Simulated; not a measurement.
Elastic-constant calculation of LuSb

The run: elastic-constant calculation of LuSb (Fm-3m, 2 atoms in the cell). Method and program: DFT, LDA, PAW with the program's default frozen-core files, scalar-relativistic; elastic constants from stresses of strained cells, no spin polarisation.

The structure derives from a Materials Project entry. It belongs to a series of runs on one base structure; here: ions clamped, PAW files. Figures and captions count atoms from 1; the log counts them from 0 in places.

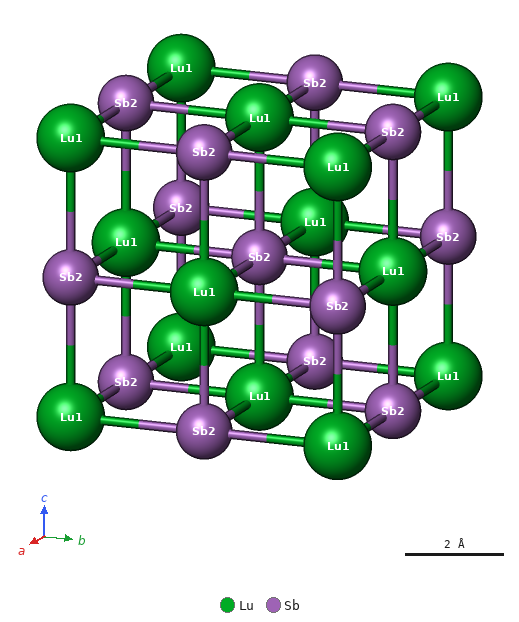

Fig. 1: The input geometry (ball-and-stick view of the cell 4 times as large as that of the calculation, set on its symmetry axes, seen slightly off an axis; atoms are numbered from 1 in the order of the input). An atom can appear more than once, as a periodic image. Near neighbours in the periodic cell (some may lie outside the picture): Lu has 6 Sb at 2.96 Å; Sb has 6 Lu at 2.96 Å.

Input file
```yaml
crystal:
  lattice:
    - [0.0, 2.9642968284, 2.9642968284]
    - [2.9642968284, 0.0, 2.9642968284]
    - [2.9642968284, 2.9642968284, 0.0]
  atoms:
    - { symbol: Lu, position: [0.0, 0.0, 0.0] }
    - { symbol: Sb, position: [0.5, 0.5, 0.5] }
kpoints:
  mp_grid: { grid: [12, 12, 12] }
scf:
  occupations: { method: fermi_dirac, width: 0.05 }
hamiltonian:
  xc: lda
  pseudopotentials: { kind: paw }
elastic:
  mode: clamped_ion
  stencil: two_point
  amplitude: 0.005
```

Command:
```bash
dft run input.yaml --threads 1 --pin off --max-ram 2560MiB --backend cpu --events-out ev --progress --plain --runs-dir out
```

Output
```
Engine: dft, aarch64-unknown-linux-gnu
Pseudopotentials: kind: paw
Pseudopotential: Lu, paw, valence charge 25, recommended cutoff 420 eV (normal), Lu.paw
Pseudopotential: Sb, paw, valence charge 15, recommended cutoff 420 eV (normal), Sb.paw
Functional definition: SPW92
  exchange = slater_x
  correlation = pw_c
Crystal: 2 atoms, lattice volume = 52.095 Å³
Basis set: ecut = 420 eV, 965 PW (Γ)
Bands: 24, of which v1, the nominal top of the filled ones, is band 20 counted from 1 (19 counted from 0)
Symmetry: 48 space group operations
Space group: Fm-3m (ITA 225), of the structure as read, at distance tolerance 3.7e-5 Å
k-points: 72 of 1728
Non-local potential: Lu, projectors of the file, l = 0: 3, l = 1: 2, l = 2: 2, l = 3: 3
Non-local potential: Sb, projectors of the file, l = 0: 2, l = 1: 2, l = 2: 2, l = 3: 2
PAW form: soft (Blöchl's): semilocal exchange-correlation on the pseudo side does not see the compensation charge
PAW frozen core: Lu, regenerated for the run's functional, and the local potential with it (the file was generated under x = pbe(κ = 0.804, μ = 0.2195149727645171), c = pbe(β = 0.06672455060314922))
PAW frozen core: Sb, regenerated for the run's functional, and the local potential with it (the file was generated under x = pbe(κ = 0.804, μ = 0.2195149727645171), c = pbe(β = 0.06672455060314922))
PAW one-centre angular grid: Lu, 590 points (default); XC on 64 Gauss nodes
PAW one-centre angular grid: Sb, 590 points (default); XC on 64 Gauss nodes
Initial density: superposition of atomic densities (neutral atoms: chi_scale 0, normalization atom), corrected by the library's trained network
Initial wavefunctions: pseudopotential atomic-orbital guess
Functional: x = slater, c = lda
SCF iter   1: F=—  HF=-20830.924265 eV  |F-HF|=—  |Δ(HF+E_count)|=         —  Δρ=5.47e-3  dr2=5.98e-3  ethr=1.77e-3  ⟨swp⟩=5.8  Hψ=8315  notcnv=0
preconditioner: auto → Kerker (q_TF=auto, 2.611 Å⁻¹)  [metal: Δε(μ)=0.071 eV  Ē_g=17.382 eV  σ=0.050 eV  W_gap=0.31  n_scr=14 (ndim 8)  ℏωp=31.7 eV  f_vac=0.000  D(μ)=0.29/eV (n_scr^D=0)]
SCF iter   2: F=—  HF=-20830.920217 eV  |F-HF|=—  |Δ(HF+E_count)|=   4.05e-3  Δρ=3.13e-3  dr2=2.49e-3  ethr=1.49e-5  ⟨swp⟩=3.2  Hψ=5358  notcnv=0
SCF iter   3: F=—  HF=-20830.919005 eV  |F-HF|=—  |Δ(HF+E_count)|=   1.21e-3  Δρ=1.92e-3  dr2=9.95e-4  ethr=6.22e-6  ⟨swp⟩=3.0  Hψ=3592  notcnv=0
SCF iter   4: F=—  HF=-20830.918808 eV  |F-HF|=—  |Δ(HF+E_count)|=   1.97e-4  Δρ=1.01e-3  dr2=3.48e-4  ethr=2.49e-6  ⟨swp⟩=2.0  Hψ=2239  notcnv=0
SCF iter   5: F=—  HF=-20830.918718 eV  |F-HF|=—  |Δ(HF+E_count)|=   8.97e-5  Δρ=2.09e-4  dr2=3.22e-5  ethr=8.70e-7  ⟨swp⟩=2.2  Hψ=3140  notcnv=0
SCF iter   6: F=—  HF=-20830.918707 eV  |F-HF|=—  |Δ(HF+E_count)|=   1.17e-5  Δρ=6.11e-5  dr2=1.76e-6  ethr=8.04e-8  ⟨swp⟩=2.2  Hψ=3137  notcnv=0
SCF iter   7: F=—  HF=-20830.918705 eV  |F-HF|=—  |Δ(HF+E_count)|=   2.06e-6  Δρ=1.16e-5  dr2=8.92e-8  ethr=4.41e-9  ⟨swp⟩=2.1  Hψ=3189  notcnv=0
SCF iter   8: F=—  HF=-20830.918705 eV  |F-HF|=—  |Δ(HF+E_count)|=   3.23e-9  Δρ=2.90e-6  dr2=4.69e-9  ethr=2.23e-10  ⟨swp⟩=3.1  Hψ=3870  notcnv=0
SCF iter   9: F=—  HF=-20830.918705 eV  |F-HF|=—  |Δ(HF+E_count)|=   7.37e-9  Δρ=1.29e-6  dr2=6.97e-10  ethr=1.17e-11  ⟨swp⟩=2.9  Hψ=3592  notcnv=0
SCF iter  10: F=—  HF=-20830.918705 eV  |F-HF|=—  |Δ(HF+E_count)|=  3.57e-10  Δρ=2.34e-7  dr2=1.97e-11  ethr=1.74e-12  ⟨swp⟩=2.6  Hψ=3773  notcnv=0
SCF iter  11: F=—  HF=-20830.918705 eV  |F-HF|=—  |Δ(HF+E_count)|=  7.28e-12  Δρ=4.00e-8  dr2=5.36e-13  ethr=4.93e-14 (applied; sched 1.00e-12)  ⟨swp⟩=2.4  Hψ=3355  notcnv=0
SCF iter  12: F=-20830.918705 eV  HF=-20830.918705 eV  |F-HF|=0.00e0  |Δ(HF+E_count)|=  7.28e-12  Δρ=5.23e-9  dr2=9.73e-15  ethr=1.00e-12  ⟨swp⟩=6.8  Hψ=9707  notcnv=0
SCF 1 converged in 12 iterations: F = -20830.918705 eV  dr2 = 9.73e-15
  greatest PAW one-centre occupation: 0.998 electrons in one spin orbital (limit 2), on the Lu atom at site 0 (counted from 0), in its partial waves of l = 0
Crystal: 2 atoms, lattice volume = 51.834 Å³
Symmetry: 16 space group operations
k-points: 163 of 1728
Initial density: handed on by an earlier stage of this run
Initial wavefunctions: those handed on with the density
iter 1 solved again at ethr=6.16e-7 eV; its pass at ethr=3.10e-3 eV (dr2=2.46e-4 eV) is discarded
SCF iter   1: F=—  HF=-20830.918071 eV  |F-HF|=—  |Δ(HF+E_count)|=         —  Δρ=5.94e-4  dr2=3.25e-4  ethr=6.16e-7  ⟨swp⟩=3.1  Hψ=27115  notcnv=0
preconditioner: auto → Kerker (q_TF=auto, 2.613 Å⁻¹)  [metal: Δε(μ)=0.085 eV  Ē_g=17.391 eV  σ=0.050 eV  W_gap=0.38  n_scr=14 (ndim 8)  ℏωp=31.8 eV  f_vac=0.000  D(μ)=0.30/eV (n_scr^D=0)]
SCF iter   2: F=—  HF=-20830.917992 eV  |F-HF|=—  |Δ(HF+E_count)|=   7.89e-5  Δρ=3.99e-4  dr2=1.53e-4  ethr=6.16e-7  ⟨swp⟩=1.4  Hψ=4014  notcnv=0
SCF iter   3: F=—  HF=-20830.917933 eV  |F-HF|=—  |Δ(HF+E_count)|=   5.89e-5  Δρ=6.74e-5  dr2=2.56e-6  ethr=3.82e-7  ⟨swp⟩=2.0  Hψ=6373  notcnv=0
SCF iter   4: F=—  HF=-20830.917935 eV  |F-HF|=—  |Δ(HF+E_count)|=   1.48e-6  Δρ=7.40e-5  dr2=2.15e-6  ethr=6.40e-9  ⟨swp⟩=3.0  Hψ=9781  notcnv=0
SCF iter   5: F=—  HF=-20830.917932 eV  |F-HF|=—  |Δ(HF+E_count)|=   2.51e-6  Δρ=1.64e-5  dr2=2.39e-7  ethr=5.36e-9  ⟨swp⟩=3.0  Hψ=8298  notcnv=0
SCF iter   6: F=—  HF=-20830.917932 eV  |F-HF|=—  |Δ(HF+E_count)|=   1.26e-7  Δρ=4.08e-6  dr2=9.55e-9  ethr=5.97e-10  ⟨swp⟩=2.1  Hψ=6548  notcnv=0
SCF iter   7: F=—  HF=-20830.917932 eV  |F-HF|=—  |Δ(HF+E_count)|=   1.81e-9  Δρ=1.46e-6  dr2=1.38e-9  ethr=2.39e-11  ⟨swp⟩=2.4  Hψ=7253  notcnv=0
SCF iter   8: F=—  HF=-20830.917932 eV  |F-HF|=—  |Δ(HF+E_count)|=  9.90e-10  Δρ=4.22e-7  dr2=8.83e-11  ethr=3.46e-12  ⟨swp⟩=2.6  Hψ=8055  notcnv=0
SCF iter   9: F=—  HF=-20830.917932 eV  |F-HF|=—  |Δ(HF+E_count)|=  3.64e-12  Δρ=1.48e-7  dr2=1.25e-11  ethr=2.21e-13 (applied; sched 1.00e-12)  ⟨swp⟩=2.3  Hψ=7433  notcnv=0
SCF iter  10: F=—  HF=-20830.917932 eV  |F-HF|=—  |Δ(HF+E_count)|=  3.64e-12  Δρ=4.50e-8  dr2=8.87e-13  ethr=3.13e-14 (applied; sched 1.00e-12)  ⟨swp⟩=3.0  Hψ=8693  notcnv=0
SCF iter  11: F=—  HF=-20830.917932 eV  |F-HF|=—  |Δ(HF+E_count)|=  3.64e-12  Δρ=1.24e-8  dr2=8.22e-14  ethr=1.00e-12  ⟨swp⟩=6.8  Hψ=22134  notcnv=0
SCF iter  12: F=-20830.917932 eV  HF=-20830.917932 eV  |F-HF|=3.64e-12  |Δ(HF+E_count)|=    0.00e0  Δρ=3.87e-9  dr2=1.13e-14  ethr=1.00e-12  ⟨swp⟩=5.8  Hψ=18334  notcnv=0
SCF 2 converged in 12 iterations: F = -20830.917932 eV  dr2 = 1.13e-14
Crystal: 2 atoms, lattice volume = 52.355 Å³
iter 1 solved again at ethr=4.37e-10 eV; its pass at ethr=3.10e-3 eV (dr2=1.75e-7 eV) is discarded
SCF iter   1: F=—  HF=-20830.917961 eV  |F-HF|=—  |Δ(HF+E_count)|=         —  Δρ=5.49e-5  dr2=1.84e-7  ethr=4.37e-10  ⟨swp⟩=4.0  Hψ=28216  notcnv=0
preconditioner: auto → Kerker (q_TF=auto, 2.609 Å⁻¹)  [metal: Δε(μ)=0.084 eV  Ē_g=17.378 eV  σ=0.050 eV  W_gap=0.34  n_scr=14 (ndim 8)  ℏωp=31.6 eV  f_vac=0.000  D(μ)=0.29/eV (n_scr^D=0)]
SCF iter   2: F=—  HF=-20830.917962 eV  |F-HF|=—  |Δ(HF+E_count)|=   8.91e-7  Δρ=2.84e-5  dr2=8.00e-8  ethr=4.37e-10  ⟨swp⟩=2.1  Hψ=6101  notcnv=0
SCF iter   3: F=—  HF=-20830.917962 eV  |F-HF|=—  |Δ(HF+E_count)|=   3.13e-7  Δρ=5.06e-6  dr2=1.30e-8  ethr=2.00e-10  ⟨swp⟩=2.2  Hψ=6268  notcnv=0
SCF iter   4: F=—  HF=-20830.917962 eV  |F-HF|=—  |Δ(HF+E_count)|=   3.70e-8  Δρ=6.28e-6  dr2=1.97e-9  ethr=3.25e-11  ⟨swp⟩=3.0  Hψ=8484  notcnv=0
SCF iter   5: F=—  HF=-20830.917962 eV  |F-HF|=—  |Δ(HF+E_count)|=   1.58e-8  Δρ=5.25e-7  dr2=1.00e-10  ethr=4.92e-12  ⟨swp⟩=2.0  Hψ=6764  notcnv=0
SCF iter   6: F=—  HF=-20830.917962 eV  |F-HF|=—  |Δ(HF+E_count)|=    0.00e0  Δρ=2.10e-7  dr2=1.81e-11  ethr=2.50e-13 (applied; sched 1.00e-12)  ⟨swp⟩=2.1  Hψ=7229  notcnv=0
SCF iter   7: F=—  HF=-20830.917962 eV  |F-HF|=—  |Δ(HF+E_count)|=  3.64e-12  Δρ=5.88e-8  dr2=2.02e-12  ethr=4.54e-14 (applied; sched 1.00e-12)  ⟨swp⟩=2.3  Hψ=7167  notcnv=0
SCF iter   8: F=—  HF=-20830.917962 eV  |F-HF|=—  |Δ(HF+E_count)|=    0.00e0  Δρ=1.93e-8  dr2=1.30e-13  ethr=5.06e-15 (applied; sched 1.00e-12)  ⟨swp⟩=2.1  Hψ=7205  notcnv=0
SCF iter   9: F=—  HF=-20830.917962 eV  |F-HF|=—  |Δ(HF+E_count)|=    0.00e0  Δρ=1.02e-8  dr2=1.91e-14  ethr=1.00e-12  ⟨swp⟩=6.2  Hψ=20357  notcnv=0
SCF iter  10: F=-20830.917962 eV  HF=-20830.917962 eV  |F-HF|=0.00e0  |Δ(HF+E_count)|=  3.64e-12  Δρ=1.88e-9  dr2=7.84e-16  ethr=1.00e-12  ⟨swp⟩=5.5  Hψ=16578  notcnv=0
SCF 3 converged in 10 iterations: F = -20830.917962 eV  dr2 = 7.84e-16
Symmetry: 8 space group operations
k-points: 280 of 1728
iter 1 solved again at ethr=5.77e-8 eV; its pass at ethr=3.10e-3 eV (dr2=2.31e-5 eV) is discarded
SCF iter   1: F=—  HF=-20830.918593 eV  |F-HF|=—  |Δ(HF+E_count)|=         —  Δρ=1.70e-4  dr2=8.99e-6  ethr=5.77e-8  ⟨swp⟩=4.1  Hψ=48968  notcnv=0
preconditioner: auto → Kerker (q_TF=auto, 2.611 Å⁻¹)  [metal: Δε(μ)=0.035 eV  Ē_g=17.386 eV  σ=0.050 eV  W_gap=0.17  n_scr=14 (ndim 8)  ℏωp=31.7 eV  f_vac=0.000  D(μ)=0.29/eV (n_scr^D=0)]
SCF iter   2: F=—  HF=-20830.918591 eV  |F-HF|=—  |Δ(HF+E_count)|=   1.42e-6  Δρ=1.03e-4  dr2=3.60e-6  ethr=2.25e-8  ⟨swp⟩=1.1  Hψ=6769  notcnv=0
SCF iter   3: F=—  HF=-20830.918591 eV  |F-HF|=—  |Δ(HF+E_count)|=   5.44e-7  Δρ=1.35e-5  dr2=1.14e-7  ethr=9.00e-9  ⟨swp⟩=2.0  Hψ=11386  notcnv=0
SCF iter   4: F=—  HF=-20830.918591 eV  |F-HF|=—  |Δ(HF+E_count)|=   3.90e-8  Δρ=1.03e-5  dr2=6.11e-8  ethr=2.86e-10  ⟨swp⟩=3.1  Hψ=15959  notcnv=0
SCF iter   5: F=—  HF=-20830.918591 eV  |F-HF|=—  |Δ(HF+E_count)|=   4.87e-8  Δρ=4.06e-6  dr2=1.62e-8  ethr=1.53e-10  ⟨swp⟩=3.0  Hψ=14157  notcnv=0
SCF iter   6: F=—  HF=-20830.918591 eV  |F-HF|=—  |Δ(HF+E_count)|=   5.62e-9  Δρ=1.41e-6  dr2=9.29e-10  ethr=4.06e-11  ⟨swp⟩=2.0  Hψ=11253  notcnv=0
SCF iter   7: F=—  HF=-20830.918591 eV  |F-HF|=—  |Δ(HF+E_count)|=  2.44e-10  Δρ=2.75e-7  dr2=4.65e-11  ethr=2.32e-12  ⟨swp⟩=2.0  Hψ=11800  notcnv=0
SCF iter   8: F=—  HF=-20830.918591 eV  |F-HF|=—  |Δ(HF+E_count)|=  1.46e-11  Δρ=1.13e-7  dr2=5.15e-12  ethr=1.16e-13 (applied; sched 1.00e-12)  ⟨swp⟩=2.3  Hψ=12428  notcnv=0
SCF iter   9: F=—  HF=-20830.918591 eV  |F-HF|=—  |Δ(HF+E_count)|=  3.64e-12  Δρ=2.41e-8  dr2=1.46e-13  ethr=1.29e-14 (applied; sched 1.00e-12)  ⟨swp⟩=2.1  Hψ=12500  notcnv=0
SCF iter  10: F=—  HF=-20830.918591 eV  |F-HF|=—  |Δ(HF+E_count)|=  7.28e-12  Δρ=1.21e-8  dr2=3.03e-14  ethr=1.00e-12  ⟨swp⟩=6.4  Hψ=35463  notcnv=0
SCF iter  11: F=-20830.918591 eV  HF=-20830.918591 eV  |F-HF|=3.64e-12  |Δ(HF+E_count)|=  3.64e-12  Δρ=3.38e-9  dr2=3.83e-15  ethr=1.00e-12  ⟨swp⟩=5.8  Hψ=31221  notcnv=0
SCF 4 converged in 11 iterations: F = -20830.918591 eV  dr2 = 3.83e-15
iter 1 solved again at ethr=6.93e-11 eV; its pass at ethr=3.10e-3 eV (dr2=2.77e-8 eV) is discarded
SCF iter   1: F=—  HF=-20830.918590 eV  |F-HF|=—  |Δ(HF+E_count)|=         —  Δρ=3.08e-5  dr2=2.24e-8  ethr=6.93e-11  ⟨swp⟩=4.7  Hψ=52110  notcnv=0
SCF iter   2: F=—  HF=-20830.918591 eV  |F-HF|=—  |Δ(HF+E_count)|=   2.96e-7  Δρ=1.57e-5  dr2=7.96e-9  ethr=5.59e-11  ⟨swp⟩=1.1  Hψ=6800  notcnv=0
SCF iter   3: F=—  HF=-20830.918591 eV  |F-HF|=—  |Δ(HF+E_count)|=   1.03e-7  Δρ=1.27e-6  dr2=6.24e-10  ethr=1.99e-11  ⟨swp⟩=2.0  Hψ=10838  notcnv=0
SCF iter   4: F=—  HF=-20830.918591 eV  |F-HF|=—  |Δ(HF+E_count)|=   2.29e-9  Δρ=1.54e-6  dr2=9.46e-11  ethr=1.56e-12  ⟨swp⟩=3.0  Hψ=14377  notcnv=0
SCF iter   5: F=—  HF=-20830.918591 eV  |F-HF|=—  |Δ(HF+E_count)|=  9.68e-10  Δρ=1.77e-7  dr2=2.08e-11  ethr=2.36e-13 (applied; sched 1.00e-12)  ⟨swp⟩=2.9  Hψ=12330  notcnv=0
SCF iter   6: F=—  HF=-20830.918591 eV  |F-HF|=—  |Δ(HF+E_count)|=  3.64e-12  Δρ=4.15e-8  dr2=8.42e-13  ethr=5.20e-14 (applied; sched 1.00e-12)  ⟨swp⟩=2.1  Hψ=11795  notcnv=0
SCF iter   7: F=—  HF=-20830.918591 eV  |F-HF|=—  |Δ(HF+E_count)|=    0.00e0  Δρ=1.97e-8  dr2=2.99e-13  ethr=2.11e-15 (applied; sched 1.00e-12)  ⟨swp⟩=2.7  Hψ=13374  notcnv=0
SCF iter   8: F=-20830.918591 eV  HF=-20830.918591 eV  |F-HF|=7.28e-12  |Δ(HF+E_count)|=  3.64e-12  Δρ=6.18e-9  dr2=3.46e-14  ethr=1.00e-12  ⟨swp⟩=5.0  Hψ=39751  notcnv=0
SCF 5 converged in 8 iterations: F = -20830.918591 eV  dr2 = 3.46e-14
SCF converged after 12 iterations
Free energy (F): -20830.918705 eV
Harris-Foulkes:  -20830.918705 eV  (|F-HF|=0.00e0)
Internal energy: -20830.916215 eV  (E = F + TS)
E sigma→0 (E₀):  -20830.917460 eV
Entropy (-TS):   -0.002490 eV (-1.245 meV/atom)
Fermi energy:    13.146548 eV
--- Per-component energies (eV) ---
  E_band       = -132.411085
  E_kinetic    = 631.595923
  E_local      = -8341.183122  (includes V_loc(G=0)·N_el)
  E_nonlocal   = 955.440406
  E_hartree    = 3566.675665
  E_xc         = -356.159868
  E_vxc        = -357.760089  (∫ρ·V_xc dr)
  E_paw        = -11564.845747  (= ΣΔE_a)
  E_vpaw       = -153.855551  (= ΣTr[D̂ρ^β])
  E_aug_tail   = 0.000025  (compensation charges beyond the density's cutoff)
  E_ewald      = -5725.316956
  E_core_change = 2.877458  (= ΣΔE_core)
  E_smearing   = -0.002490  (= −TS)
  E_closure    = -0.000000  (closes the sum)
  Σ components = -20830.918705   (vs F -20830.918705, Δ=0.00e0)
--- Forces (eV/Å), atoms counted from 1 ---
  atom   1  Lu    -0.00000000     0.00000000    -0.00000000
  atom   2  Sb     0.00000000    -0.00000000     0.00000000
  max |Σ_I F_I| component: 9.02e-29 eV/Å
--- Stress (GPa, compression-positive) ---
       -0.001697      -0.000000      -0.000000
       -0.000000      -0.001697      -0.000000
       -0.000000       0.000000      -0.001697
  P = ⅓ Tr σ = -0.0017 GPa (-0.017 kbar)
--- Band table (eV; the first three rows and the last of 72) ---
  k-point 0: bands = ["-43.1395", "-14.8644", "-14.8644", "-14.8205", "-14.8205", "-14.8205", "-13.8199", "-13.8199", "-13.8199", "2.4284", "7.9957", "7.9957", "7.9957", "8.0155", "8.0507", "8.0507", "8.0507", "14.2159", "14.2159", "14.2159", "14.3406", "14.3406", "14.3406", "15.1933"]
  k-point 1: bands = ["-43.1394", "-14.8698", "-14.8698", "-14.8209", "-14.8202", "-14.8202", "-13.8251", "-13.8139", "-13.8139", "2.5186", "7.9944", "7.9983", "7.9983", "8.0166", "8.0491", "8.0491", "8.0507", "13.1529", "13.5408", "13.5408", "14.5472", "14.5472", "14.8245", "15.8775"]
  k-point 2: bands = ["-43.1391", "-14.8845", "-14.8845", "-14.8222", "-14.8194", "-14.8194", "-13.8393", "-13.7979", "-13.7979", "2.7813", "7.9909", "8.0058", "8.0058", "8.0194", "8.0450", "8.0450", "8.0510", "11.8138", "12.7579", "12.7579", "14.8221", "14.8221", "14.9891", "17.0146"]
  k-point 71: bands = ["-43.1372", "-14.9148", "-14.8627", "-14.8196", "-14.8196", "-14.8105", "-13.8677", "-13.8677", "-13.7895", "4.3402", "8.0104", "8.0241", "8.0241", "8.0357", "8.0357", "8.0391", "8.0571", "10.3673", "10.3673", "10.4164", "15.7152", "15.8133", "15.8133", "17.3726"]
--- Elastic constants: 2 strain directions × 2 members + reference (group order 48) ---
  dense FFT box of the reference and of every strained cell: 30×30×30
  strains applied: 11, 23; error gains: componentwise 1.00 (the most a stress slope's error grows in a printed constant), spectral 1.73 (1 for all six strains in a standard setting)
  C = ∂σ_k/∂η_j (tension-positive GPa; Voigt order 11 22 33 23 13 12):
       185.924     16.342     16.342      0.000      0.000     -0.000
        16.342    185.924     16.342     -0.000      0.000     -0.000
        16.342     16.342    185.924     -0.000     -0.000     -0.000
         0.000     -0.000     -0.000     27.377      0.000      0.000
         0.000     -0.000      0.000      0.000     27.377      0.000
        -0.000      0.000      0.000     -0.000     -0.000     27.377
  reference stress σ⁰ (GPa):      0.002      0.002      0.002     -0.000      0.000      0.000
  C* (energy form; C + prestress term) asymmetry max|C*_kj − C*_jk| = 3.553e-15 GPa — a small one proves nothing (zero by symmetry where the batch's group is 432, −43m or m−3m); a large one is finite-difference/SCF noise where every solve meets its electron count
  moduli (Voigt/Reuss/Hill, GPa): K = 72.87/72.87/72.87   G = 50.34/37.55/43.94   E = 109.77   ν = 0.249
  mechanically stable: yes (min eigenvalue of sym C = 27.38 GPa)
  strain η (Voigt 11):  stress-route row diagonal C_11 = 185.92 GPa, energy-path curvature d²(F+E_count+ΔE)/dδ²/Ω₀ = 185.91 GPa
         δ    σ_11 (GPa)             F (eV)   n_scf  n_hpsi   n_pw
    -5.000e-3      -0.9563      -20830.9179320      12  137647   1036
     5.000e-3       0.9030      -20830.9179624      10  117977   1036
  strain η (Voigt 23):  stress-route row diagonal C_44 = 27.38 GPa, energy-path curvature d²(F+E_count+ΔE)/dδ²/Ω₀ = 27.39 GPa
         δ    σ_23 (GPa)             F (eV)   n_scf  n_hpsi   n_pw
    -5.000e-3      -0.1369      -20830.9185907      11  218100   1036
     5.000e-3       0.1369      -20830.9185907       8  167567   1036
```

File elastic.tsv
```
# convention: tension-positive GPa; Voigt order 11 22 33 23 13 12; engineering shear strains; stresses and constants hold the Pulay correction, whose part of sigma0, of c and of each member's stress the lines and columns named pulay_correction_..._gpa give (of
# sigma0_gpa = 1.6974492500e-3 1.6974492500e-3 1.6974492500e-3 -4.6322223661e-16 1.8528889464e-16 3.2425556563e-16
# pulay_correction_sigma0_gpa = -4.1344797628e-2 -4.1344797628e-2 -4.1344797628e-2 5.6545683180e-21 1.1309136636e-20 -1.4136420795e-21
# c_energy_asymmetry_gpa = 3.5527136788e-15
# group_order = 48
# error_gain_componentwise = 1.0000000000e0	error_gain_spectral = 1.7320508076e0
# k_voigt_gpa = 7.2868972904e1	k_reuss_gpa = 7.2868972904e1	k_hill_gpa = 7.2868972904e1
# g_voigt_gpa = 5.0342620659e1	g_reuss_gpa = 3.7546395008e1	g_hill_gpa = 4.3944507833e1
# youngs_gpa = 1.0976790618e2	poisson = 2.4893771244e-1
# min_eigenvalue_gpa = 2.7376958919e1	stable = true
# k	c_k1_gpa	c_k2_gpa	c_k3_gpa	c_k4_gpa	c_k5_gpa	c_k6_gpa	c_energy_k1_gpa	c_energy_k2_gpa	c_energy_k3_gpa	c_energy_k4_gpa	c_energy_k5_gpa	c_energy_k6_gpa	pulay_correction_c_k1_gpa	pulay_correction_c_k2_gpa	pulay_correction_c_k3_gpa	pulay_correction_c_k4_gpa	pu
```

Key numbers

- outcome: converged
- space group (tolerance 0.01 Å): Fm-3m (225)
- electrons treated: 40
- free energy: −20830.9187 eV
- Fermi energy: 13.147 eV
- pressure: 0.00 GPa
- largest force (length of the vector): under 0.001 eV/Å
- hardware: 1 thread of Arm Neoverse V2, 24 GiB of memory available, shared host
- wall time: 86 s
- peak memory: 0.56 GiB
